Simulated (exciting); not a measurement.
# The Mg K edge of MgBr₂, electron and core hole interacting

MgBr₂, trigonal, space group P3̄m1 (No. 164), with a = 3.810 Å and c = 6.260 Å. The absorbing Mg atom has six Br at 2.70 Å as nearest neighbours. The all-electron program exciting solved the Bethe–Salpeter equation for the Mg K edge on LDA bands, with 28 empty bands on 5 × 5 × 2 k-points and a Lorentzian half width of 0.45 eV. The legend names which part of the interaction between the excited electron and the core hole is kept.

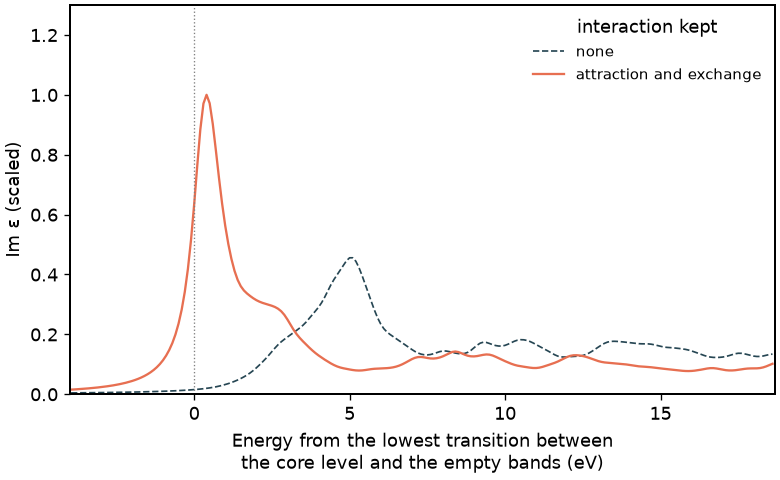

In the range drawn the curve without any interaction is highest at 5.0 eV, the one with the full interaction at 0.4 eV. Of the absorption drawn, the part below 3 eV rises from 8 to 53 %: the attraction between the electron and the hole moves weight down. The first bright line lies 0.2 eV above the plot's zero but 0.6 eV below the lowest transition that this mesh of k-points holds: the core hole attracts the electron, but whether it binds it this run doesn't tell. On 50 k-points such energies aren't converged. Small wiggles at higher energy come partly from the coarse mesh. Absolute edge energies aren't given, since Kohn–Sham levels miss them by far.

Values given without a source come from calculations.

Wall times in the study that this comes from, which may hold more runs than are used here (exciting, LDA, LAPW, MgBr2, 3 atoms, k-mesh 5×5×2), on shared hosts:

| run | empty bands | hardware | runs | wall time |
| --- | --- | --- | --- | --- |
| SCF | – | 4 MPI ranks of Arm Neoverse V2 | 2 | 16 to 18 s each |
| core-level BSE | 28 | 4 MPI ranks of Arm Neoverse V2 | 1 | 9.8 min |
| independent-particle core spectrum, from stored matrix elements | 28 | 4 threads of Arm Neoverse V2 | 1 | 1.5 s |

Each time is that of one step. Some steps read the files of earlier runs, which need not all be listed here.
